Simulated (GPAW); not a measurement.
# Near-edge structure at the B K edge of Sc vacancy in ScB2, part 2 of 2

Aim: near-edge spectra at the defect, next to it and farther off in Sc vacancy in ScB2.

GPAW 26.7.0; X-ray absorption from dipole matrix elements to empty bands, plane-wave PAW LDA.

So far. Step 3 (Ground state of the crystal): The mesh shows no gap, so the system is treated as a metal and the core electron is put at the Fermi level (neutral cell).

## (5) Spectrum with XCH, B atom 16

The holes are 6.3 Å apart. In GPAW the data set carries the hole's charge, so charge=0 means a charged cell and charge=-1 a neutral one. The excited electron is kept in the cell, where it fills the lowest empty states and screens the hole. After the field has converged, empty bands are computed with the density fixed and the dipole matrix elements are summed.

The absorber has 2 B at 1.81 Å and 1 B at 1.83 Å (trigonal planar).

The input, xas.py:

```python
import numpy as np
from ase import Atoms
from ase.parallel import parprint, paropen
from gpaw import GPAW, PW, FermiDirac, Mixer, MixerDif, setup_paths
from gpaw.test import gen
setup_paths.insert(0, '.')
gen('B', name='fch1s', xcname='LDA', corehole=(1, 0, 1), write_xml=True)
from gpaw.mpi import world
world.barrier()

atoms = Atoms('Sc7B16',
    cell=[[3.15, -5.45596004, 0],
     [-3.15, -5.45596004, 0],
     [0, 0, -7.04]],
    scaled_positions=[[0.5000001, 0, 0],
     [0.0000001, 0, 0.5],
     [0.9999999, 0.5000001, 0],
     [0.5, 0, 0.5],
     [0.5, 0.5000001, 0],
     [0, 0.5000001, 0.5],
     [0.5, 0.5, 0.5],
     [0.16603, 0.66794, 0.744404],
     [0.6666666, 0.6666667, 0.7522996],
     [0.1660299, 0.6679402, 0.2555959],
     [0.1660299, 0.1660299, 0.7444039],
     [0.6666668, 0.6666666, 0.2477005],
     [0.6679402, 0.1660299, 0.7444042],
     [0.16603, 0.1660299, 0.255596],
     [0.6679402, 0.1660299, 0.2555959],
     [0.8339701, 0.83397, 0.7444041],
     [0.3320599, 0.8339701, 0.7444041],
     [0.8339701, 0.8339701, 0.2555959],
     [0.8339701, 0.3320599, 0.7444043],
     [0.3320599, 0.8339701, 0.2555959],
     [0.3333333, 0.3333334, 0.7522994],
     [0.83397, 0.33206, 0.2555959],
     [0.3333334, 0.3333333, 0.2477005]],
    magmoms=[0.0, 0.0, 0.0, 0.0, 0.0, 0.0, 0.0, 0.0, 0.0, 0.0, 0.0, 0.0, 0.0, 0.0, 0.0, 0.3, 0.3, 0.3, 0.0, 0.0, 0.0, 0.0, 0.0],
    pbc=True)
atoms.calc = calc = GPAW(legacy_gpaw=True, mode=PW(400, force_complex_dtype=True), xc='LDA', setups={15: 'fch1s'},
    kpts={'size': (3, 3, 2), 'gamma': True}, occupations=FermiDirac(0.1),
    charge=-1, mixer=MixerDif(0.05, 8, 50), maxiter=150,
    convergence={'density': 0.0001, 'eigenstates': 1e-6}, txt='scf.txt')
energy = atoms.get_potential_energy() + calc.get_reference_energy()
ef = calc.get_fermi_level()
out = dict(energy=energy, fermi=ef, forces=atoms.get_forces().tolist(), magmoms=atoms.get_magnetic_moments().tolist())
parprint(f'all-electron energy {energy:.4f} eV, Fermi level {ef:.4f} eV')
ev = np.array([[calc.get_eigenvalues(k, s) for k in range(len(calc.get_ibz_k_points()))] for s in range(calc.get_number_of_spins())])
out['homo'], out['lumo'], out['counts'] = ev[ev < ef].max(), ev[ev > ef].min(), sorted(set((ev < ef).sum((0, 2)).tolist()))
out['filled'] = (ev[:, 0] < ef).sum(1).tolist()

from ase.units import Ha
from gpaw.xas import dipole_matrix_elements
nb = int(calc.get_number_of_electrons() / 2) + 150
top, nb = nb, nb + 8 + nb // 12
nscf = calc.fixed_density(kpts={'size': (4, 4, 3), 'gamma': True}, nbands=nb,
    convergence={'bands': top, 'eigenstates': 5e-3}, maxiter=60, txt='nscf.txt')
cell = atoms.cell.array
ops = [cell.T @ U.T @ np.linalg.inv(cell.T) for U in nscf.wfs.kd.symmetry.op_scc]
E = np.arange(-6, 28, 0.1)
fwhm = np.interp(E, [4, 25], [0.9, 3.5])
Y, X, zero, highest = 0, 0, 1e9, 1e9
for spin in range(nscf.get_number_of_spins()):
    wfs = nscf.wfs
    mine = wfs.bd.get_slice()  # this rank's bands
    A = dipole_matrix_elements(wfs.setups[15])
    eps = np.zeros((wfs.kd.nibzkpts, nb))
    d = np.zeros((3, A.shape[1], wfs.kd.nibzkpts, nb), complex)
    for kpt in wfs.kpt_u:
        if kpt.s == spin and 15 in kpt.P_ani:
            eps[kpt.k, mine] = kpt.eps_n * Ha
            d[:, :, kpt.k, mine] = (kpt.weight * wfs.nspins / 2) ** 0.5 * np.inner(A, kpt.P_ani[15])
    world.sum(eps)
    world.sum(d)
    T = np.einsum('amkn,bmkn->abkn', d, d.conj()).real
    T = sum(np.einsum('ai,ijkn,bj->abkn', R, T, R) for R in ops) / len(ops)
    empty = eps > ef
    zero, highest = min(zero, eps[empty].min()), min(highest, eps[:, top - 1].min())
    lines = [(eps, T, empty)] if spin == 0 else lines + [(eps, T, empty)]
for eps, T, empty in lines:
    f = np.einsum('aakn->akn', T).reshape(3, -1)
    x = eps.ravel() - zero
    w = np.interp(x, E, fwhm) / 2.35482
    g = np.exp(-0.5 * ((E[:, None] - x) / w) ** 2) / (w * (2 * np.pi) ** 0.5)
    Y = Y + (f * empty.ravel()) @ g.T
    X = X + (f * ~empty.ravel()) @ g.T
out.update(E=E.round(2).tolist(), xas=Y.tolist(), xes=X.tolist(), zero=zero, valid=highest - zero, nk=len(eps), nb=nb)
for i in range(0, len(E), 10):
    parprint(f'{E[i]:7.2f}', *(f'{v:10.3e}' for v in Y[:, i]))
import json
with paropen('out.json', 'w') as f:
    json.dump(out, f)
```

The run is started by

```
$ OMP_NUM_THREADS=1 mpirun -n 4 gpaw python xas.py
```

Numbers of over 12 decimals in the logs are rounded to 6 here.

The log of the run:

```text
Input parameters:
  charge: -1
  convergence: {density: 0.0001,
                eigenstates: 1e-06}
  kpts: {gamma: True,
         size: (3, 3, 2)}
  maxiter: 150
  mixer: {backend: pulay,
          beta: 0.05,
          method: difference,
          nmaxold: 8,
          weight: 50}
  mode: {ecut: 400.0,
         force_complex_dtype: True,
         name: pw}
  occupations: {fixmagmom: False,
                name: fermi-dirac,
                width: 0.1}
  setups: {15: fch1s}

Initialize ...

[... PAW data sets ...]

Reference energy: -155588.372123  # eV

Spin-polarized calculation.
Initial magnetic moment: 0.900000

[... convergence settings ...]
Symmetries present (total): 1
  [... symmetry matrices ...]

18 k-points: 3 x 3 x 2 Monkhorst-Pack grid + [0.000000,0.000000,1/4]
10 k-points in the irreducible part of the Brillouin zone
       k-points in crystal coordinates                weights
   0:     0.00000000    0.00000000    0.00000000          1/18
   1:     0.00000000    0.00000000    0.50000000          1/18
   2:     0.00000000    0.33333333    0.00000000          2/18
   3:     0.00000000    0.33333333    0.50000000          2/18
   4:     0.33333333   -0.33333333    0.00000000          2/18
   5:     0.33333333   -0.33333333    0.50000000          2/18
   6:     0.33333333    0.00000000    0.00000000          2/18
   7:     0.33333333    0.00000000    0.50000000          2/18
   8:     0.33333333    0.33333333    0.00000000          2/18
   9:     0.33333333    0.33333333    0.50000000          2/18

Wave functions: Plane wave expansion
  Cutoff energy: 400.000 eV
  Number of coefficients (min, max): 4354, 4445
  Pulay-stress correction: 0.000000 eV/Ang^3 (de/decut=0.000000)
  Using FFTW library
  Wavefunction extrapolation:
    Improved wavefunction reuse through dual PAW basis

Occupation numbers: Fermi-Dirac:
  width: 0.1000  # eV

Eigensolver
   Davidson(niter=2)

Densities:
  Coarse grid: 30*30*35 grid
  Fine grid: 60*60*70 grid
  Total Charge: 0.000000

Density mixing:
  Method: difference
  Backend: pulay
  Linear mixing parameter: 0.05
  old densities: 8
  Width of damping distribution: 1.1
  Damping of long wavelength oscillations: 50

[... Hamiltonian set-up ...]
Number of atoms: 23
Number of atomic orbitals: 155
Number of bands in calculation: 81
Number of valence electrons: 126
Bands to converge: occupied

... initialized

Initializing position-dependent things.

Density initialized from atomic densities
Creating initial wave functions:
  81 bands from LCAO basis set

                   Sc

             Sc B
          B    B SB
           Sc   Sc Sc
         B  B    B
           B Sc B
               B
          B       B
         B  B    B
           B

Atomic positions and initial magnetic moments

Positions:
   0 Sc     1.575000   -2.727981    0.000000    ( 0.0000,  0.0000,  0.0000)
   1 Sc     0.000000   -0.000001   -3.520000    ( 0.0000,  0.0000,  0.0000)
   2 Sc     1.574999   -8.183940    0.000000    ( 0.0000,  0.0000,  0.0000)
   3 Sc     1.575000   -2.727980   -3.520000    ( 0.0000,  0.0000,  0.0000)
   4 Sc    -0.000000   -5.455961    0.000000    ( 0.0000,  0.0000,  0.0000)
   5 Sc    -1.575000   -2.727981   -3.520000    ( 0.0000,  0.0000,  0.0000)
   6 Sc     0.000000   -5.455960   -3.520000    ( 0.0000,  0.0000,  0.0000)
[...]
20 B     -0.000000   -3.637307   -5.296188    ( 0.0000,  0.0000,  0.0000)
  21 B      1.581017   -6.361813   -1.799395    ( 0.0000,  0.0000,  0.0000)
  22 B      0.000000   -3.637307   -1.743812    ( 0.0000,  0.0000,  0.0000)

Unit cell:
           periodic     x           y           z      points  spacing
  1. axis:    yes    3.150000   -5.455960    0.000000    30     0.1819
  2. axis:    yes   -3.150000   -5.455960    0.000000    30     0.1819
  3. axis:    yes    0.000000    0.000000   -7.040000    35     0.2011

[...]
iter:  34  -192.167898c  -5.08  -3.85    -0.0184
iter:  35  -192.167933c  -5.34  -4.03c   -0.0184
iter:  36  -192.167905c  -5.90  -3.97    -0.0183
iter:  37  -192.167907c  -6.05c -4.17c   -0.0184

Converged after 37 iterations.

Dipole moment: (0.000001, 0.348599, -0.097880) |e|*Ang

Total magnetic moment: (0.000000, 0.000000, -0.018375)
Local magnetic moments:
   0 Sc ( 0.000000,  0.000000,  0.009915)
   1 Sc ( 0.000000,  0.000000,  0.008802)
   2 Sc ( 0.000000,  0.000000,  0.009914)
   3 Sc ( 0.000000,  0.000000,  0.011187)
   4 Sc ( 0.000000,  0.000000,  0.000227)
   5 Sc ( 0.000000,  0.000000,  0.011187)
   6 Sc ( 0.000000,  0.000000,  0.000453)
   7 B  ( 0.000000,  0.000000,  0.010974)
   8 B  ( 0.000000,  0.000000,  0.009480)
   9 B  ( 0.000000,  0.000000,  0.000507)
  10 B  ( 0.000000,  0.000000,  0.000733)
  11 B  ( 0.000000,  0.000000,  0.000307)
  12 B  ( 0.000000,  0.000000,  0.010974)
  13 B  ( 0.000000,  0.000000, -0.000068)
[...]
20 B  ( 0.000000,  0.000000,  0.000314)
  21 B  ( 0.000000,  0.000000, -0.000020)
  22 B  ( 0.000000,  0.000000, -0.000046)

Energy contributions relative to reference atoms: (reference = -155588.372123)

Kinetic:        +80.412685
Potential:      -77.561570
External:        +0.000000
XC:            -196.084354
Entropy (-ST):   -0.185457
Local:           +1.158061
SIC:             +0.000000
--------------------------
Free energy:   -192.260636
Extrapolated:  -192.167907

Spin contamination: 0.526820 electrons
Showing only first 2 kpts
                      Up                     Down
 Kpt  Band  Eigenvalues  Occupancy  Eigenvalues  Occupancy
  0    61      7.13904    0.98759      7.14187    0.98724
  0    62      7.73333    0.17276      7.69710    0.23078
  0    63      7.78290    0.11286      7.78646    0.10934
  0    64      8.02973    0.01066      7.98984    0.01581

  1    61      6.91244    0.99870      6.91862    0.99862
  1    62      7.16449    0.98405      7.15480    0.98550
  1    63      7.18591    0.98032      7.18254    0.98095
  1    64      8.11671    0.00450      8.08015    0.00647

Fermi level: 7.57671

No gap
No difference between direct/indirect transitions

Forces in eV/Ang:
  0 Sc    0.18188   -0.10806   -0.01538
  1 Sc   -0.00002    0.17869    0.01338
  2 Sc   -0.18189   -0.10806   -0.01538
  3 Sc    0.21994   -0.06847   -0.05622
  4 Sc    0.00000   -0.07852   -0.29247
  5 Sc   -0.21992   -0.06845   -0.05625
  6 Sc    0.00001    0.03586    0.23444
[...]
20 B     0.00001    0.21727   -0.02699
 21 B     0.05264   -0.07776   -0.03113
 22 B     0.00002    0.07222    0.03051
Scalar-relativistic atomic LDA calculation for B (Boron, Z=5)
Core hole in 1s state (1s occupation: 1.0)
300 radial gridpoints.
|------------------------------------------------|
|------------------------------------------------|
[... the atom generator's iteration count ...]

Energy contributions:
-------------------------
Kinetic:      +16.693400
XC:            -2.260601
Potential:    -31.255183
-------------------------
Total:        -16.822384

state      eigenvalue         ekin         rmax
-----------------------------------------------
1s^1.0 :    -8.526766    11.791826        0.204
2s^2.0 :    -0.864526     1.675176        1.279
2p^1.0 :    -0.653666     1.551222        1.105
-----------------------------------------------
(units: Bohr and Hartree)

Generating PAW setup
Kinetic energy of the core from tauc = 11.795725
Cutoffs:
rc(s)=1.200
rc(p)=1.200
rc(d)=1.200
rc(vbar)=1.080
rc(comp)=1.200
rc(nct)=1.200

Kinetic energy of the core states: 11.791826
Charge: 1.0
Core electrons: 1.0
Valence electrons: 3.0
Pseudo-core charge: 0.037612
Shape function alpha=6.944
Pseudo-electron charge 3.041132
state    eigenvalue         norm
--------------------------------
2s(2) :    -0.864526     1.030522
*s    :     0.135474
2p(1) :    -0.653666     0.942475
*p    :     0.346334
*d    :     0.000000
--------------------------------

Diagonalizing with gridspacing h=0.050

state   all-electron     PAW
-------------------------------
2s:      -0.864526    -0.865247
2p:      -0.653666    -0.654690
*d:                   -0.075592
*f:                   -0.015154
-------------------------------
all-electron energy -155780.5400 eV, Fermi level 7.5767 eV
  -6.00  2.615e-59  3.014e-59  1.106e-58
  -5.00  6.502e-43  7.752e-43  2.841e-42
  -4.00  1.730e-29  2.203e-29  7.890e-29
  -3.00  4.961e-19  7.072e-19  2.402e-18
  -2.00  1.579e-11  2.660e-11  8.324e-11
  -1.00  6.624e-07  1.307e-06  3.761e-06
  -0.00  9.153e-05  1.526e-04  3.921e-04
[...]
25.00  5.652e-04  5.096e-04  7.424e-04
  26.00  6.950e-04  6.279e-04  7.479e-04
  27.00  7.486e-04  6.801e-04  7.516e-04
```

Elapsed: 9.3 min, on 4 MPI ranks of Arm Neoverse V1, shared host; peak memory 0.77 GiB; 37 min of CPU time.

The B K spectrum, B atom 16, excited-electron core hole (neutral cell) (energy from the lowest empty level; intensity scaled to a mean of 1 over the first 20 eV):

```csv
E (eV),isotropic,ε ∥ x,ε ∥ y,ε ∥ z
-2.0,0.00,0.00,0.00,0.00
-0.5,0.04,0.01,0.03,0.08
1.0,0.32,0.18,0.28,0.50
2.5,0.72,0.54,0.64,0.98
4.0,1.03,0.94,1.13,1.03
5.5,1.20,0.57,0.54,2.48
7.0,1.47,1.32,1.18,1.91
8.5,1.66,2.16,2.12,0.69
10.0,1.45,1.93,1.87,0.54
11.5,1.27,1.53,1.55,0.74
13.0,1.10,1.18,1.23,0.89
14.5,0.98,1.06,1.01,0.88
16.0,1.12,1.37,1.40,0.60
17.5,0.65,0.78,0.85,0.32
19.0,0.27,0.27,0.28,0.27
20.5,0.28,0.16,0.15,0.54
22.0,0.39,0.19,0.18,0.79
23.5,0.47,0.34,0.31,0.77
25.0,0.60,0.56,0.50,0.73
26.5,0.71,0.72,0.66,0.74
```

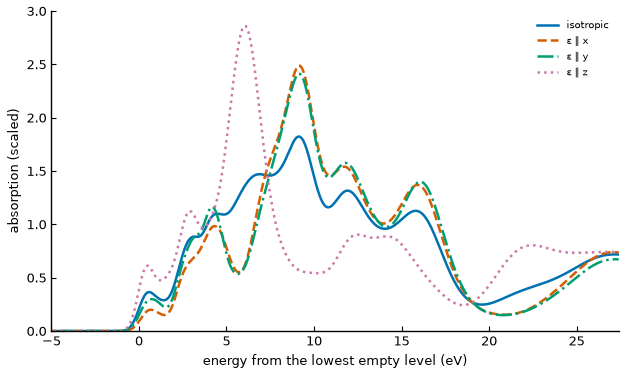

The B K edge, B atom 16, excited-electron core hole (neutral cell): main maxima at 9.1, 11.9 and 15.8 eV.

Main maxima below 24 eV (height): 0.6 eV (0.37), 9.1 eV (1.82), 11.9 eV (1.32) and 15.8 eV (1.13). A K edge sees empty p states on the absorber.

The total-energy difference is 183.87 eV. The functional leaves an error in such absolute values: in the free atom LDA prices this hole 2.2 eV below PBE (computed apart), and PBE is itself good to a few eV.

## (6) Spectrum with XCH, B atom 9

The holes are 6.3 Å apart. The excited electron is kept in the cell, where it fills the lowest empty states and screens the hole. After the field has converged, empty bands are computed with the density fixed and the dipole matrix elements are summed.

The absorber has 3 B at 1.83 Å (trigonal planar).

xas.py: that of step 5 with these lines changed.

```diff
@@ -39,3 +39,3 @@
     pbc=True)
-atoms.calc = calc = GPAW(legacy_gpaw=True, mode=PW(400, force_complex_dtype=True), xc='LDA', setups={15: 'fch1s'},
+atoms.calc = calc = GPAW(legacy_gpaw=True, mode=PW(400, force_complex_dtype=True), xc='LDA', setups={8: 'fch1s'},
     kpts={'size': (3, 3, 2), 'gamma': True}, occupations=FermiDirac(0.1),
@@ -65,3 +65,3 @@
     mine = wfs.bd.get_slice()  # this rank's bands
-    A = dipole_matrix_elements(wfs.setups[15])
+    A = dipole_matrix_elements(wfs.setups[8])
     eps = np.zeros((wfs.kd.nibzkpts, nb))
@@ -69,5 +69,5 @@
     for kpt in wfs.kpt_u:
-        if kpt.s == spin and 15 in kpt.P_ani:
+        if kpt.s == spin and 8 in kpt.P_ani:
             eps[kpt.k, mine] = kpt.eps_n * Ha
-            d[:, :, kpt.k, mine] = (kpt.weight * wfs.nspins / 2) ** 0.5 * np.inner(A, kpt.P_ani[15])
+            d[:, :, kpt.k, mine] = (kpt.weight * wfs.nspins / 2) ** 0.5 * np.inner(A, kpt.P_ani[8])
     world.sum(eps)
```

The log of the run:

```text
Input parameters:
  charge: -1
  convergence: {density: 0.0001,
                eigenstates: 1e-06}
  kpts: {gamma: True,
         size: (3, 3, 2)}
  maxiter: 150
  mixer: {backend: pulay,
          beta: 0.05,
          method: difference,
          nmaxold: 8,
          weight: 50}
  mode: {ecut: 400.0,
         force_complex_dtype: True,
         name: pw}
  occupations: {fixmagmom: False,
[...]
2s:      -0.864526    -0.865247
2p:      -0.653666    -0.654690
*d:                   -0.075592
*f:                   -0.015154
-------------------------------
all-electron energy -155780.4042 eV, Fermi level 7.5911 eV
  -6.00  3.202e-59  3.202e-59  3.642e-59
  -5.00  8.623e-43  8.623e-43  9.737e-43
  -4.00  2.538e-29  2.538e-29  2.833e-29
  -3.00  8.318e-19  8.318e-19  9.226e-19
[...]
26.00  6.607e-04  6.607e-04  8.017e-04
  27.00  7.320e-04  7.320e-04  8.420e-04
[key lines of the parts left out:]
Converged after 25 iterations.
Dipole moment: (0.000008, -0.124090, -0.130799) |e|*Ang
Free energy:   -192.130384
Fermi level: 7.59105
```

Wall time 8.5 min (4 MPI ranks); peak memory 0.77 GiB; 34 min of CPU time.

The B K spectrum, B atom 9, excited-electron core hole (neutral cell) (energy from the lowest empty level; intensity scaled to a mean of 1 over the first 20 eV):

```csv
E (eV),isotropic,ε ∥ x,ε ∥ z
-2.0,0.00,0.00,0.00
-0.5,0.03,0.03,0.04
1.0,0.28,0.24,0.37
2.5,0.67,0.55,0.92
4.0,1.13,1.18,1.01
5.5,1.59,0.77,3.22
7.0,1.35,1.22,1.61
8.5,1.73,2.28,0.65
10.0,1.39,1.82,0.53
11.5,1.27,1.53,0.75
13.0,1.10,1.19,0.92
14.5,0.88,0.93,0.77
16.0,1.01,1.26,0.52
17.5,0.64,0.79,0.35
19.0,0.28,0.26,0.31
20.5,0.29,0.14,0.59
22.0,0.36,0.17,0.74
23.5,0.44,0.31,0.70
25.0,0.59,0.52,0.74
26.5,0.74,0.70,0.81
```

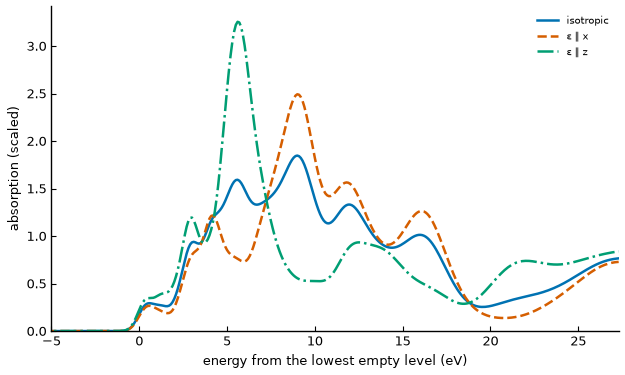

The B K edge, B atom 9, excited-electron core hole (neutral cell): main maxima at 5.6, 9.0 and 12.0 eV.

Main maxima below 24 eV (height): 5.6 eV (1.59), 9.0 eV (1.85), 12.0 eV (1.33) and 16.0 eV (1.01). 

The total-energy difference is 184.01 eV.

## (7) The sites side by side

```
atom                                       surroundings  onset shift (eV)  energy of the highest intensity below 16 eV
  16  2 B at 1.81 Å and 1 B at 1.83 Å (trigonal planar)             +0.00                                          9.1
   9                    3 B at 1.83 Å (trigonal planar)             +0.14                                          9.0
```

On one energy scale, from the first site's zero:

```
E (eV)  atom 16  atom 9
  -2.0     0.00    0.00
  -1.0     0.00    0.00
   0.0     0.21    0.13
   1.0     0.32    0.28
   2.0     0.42    0.30
   3.0     0.88    0.90
   4.0     1.03    1.06
   5.0     1.10    1.36
   6.0     1.35    1.54
   7.0     1.47    1.34
   8.0     1.51    1.50
   9.0     1.81    1.84
  10.0     1.45    1.48
  11.0     1.17    1.14
  12.0     1.32    1.33
  13.0     1.10    1.14
  14.0     0.96    0.91
  15.0     1.05    0.90
  16.0     1.12    1.01
  17.0     0.86    0.87
  18.0     0.47    0.52
  19.0     0.27    0.29
  20.0     0.26    0.26
  21.0     0.32    0.31
  22.0     0.39    0.36
  23.0     0.44    0.40
  24.0     0.51    0.47
  25.0     0.60    0.58
  26.0     0.68    0.69
  27.0     0.72    0.75
```

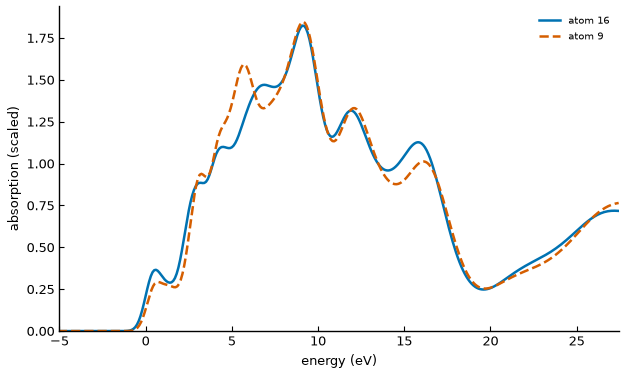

The sites' spectra.

## (8) Outcome

```yaml
absorber_and_edge: B K, atom 16 of the ground-state input (counted from 1)
surroundings: 2 B at 1.81 Å and 1 B at 1.83 Å (trigonal planar)
highest_intensity_below_16_ev: 9.1 eV above the zero, height 1.82
photon_energy_of_the_zero_spin_polarised_hole_raw: 183.9 eV (LDA puts this hole about 2 eV below PBE, itself good to a few eV)
```

**Reading.** The B K edge of atom 16, with 2 B at 1.81 Å and 1 B at 1.83 Å (trigonal planar), has its highest intensity of the first 16 eV at 9.1 eV above the zero, near 193 eV in photon energy (LDA puts this hole about 2 eV below PBE, itself good to a few eV), 1.8 times the mean level of the first 20 eV (Gaussian full width 0.9 eV up to 4 eV, rising linearly to 3.5 eV at 25 eV). The B K spectra of the 2 sites differ in shape by up to 10 % r.m.s. after the best shift, and their zeros spread over 0.14 eV. Atom 16 is next to the vacancy, atom 9 farther off. At the B K edge of atom 16 polarisation matters most near 6.0 eV, where the curves differ by 2.3 on this scale. The hole lies in one spin channel, while the script sums the empty states of both and takes the lower zero; where the two channels are split, this blurs and shifts the curve. The starting moments shrank to 0.00 μB or less, so this is hardly a magnetic state. In so small a cell the defects form an ordered array, and no site is far from one. The holes are only 6.3 Å apart, so the shape is probably not converged with cell size; no larger cell was run here. The mesh is coarse (0.30 Å⁻¹ between points), so small maxima may be mesh ripples.

[Banner, clock and machine lines of the logs are left out without a mark of their own.]

[Logs are printed without paths, hosts, clocks, repeated set-up lines and the standing remarks that a program may print on its own settings, such as how far it seeks lower states.]

[Hosts, paths, dates, database ids (printed as entryN), source tags and the programs' standing remarks are cut or masked in the printed files.]

[Lists of maxima count a maximum above −3 eV only where it reaches 4 % of the highest in the window and stands out from its surroundings by 2 % of it (1.5 % where it reaches 55 %); shoulders and weaker maxima are passed over, and of the rest the first, up to two pre-edge ones and the few strongest are named.]
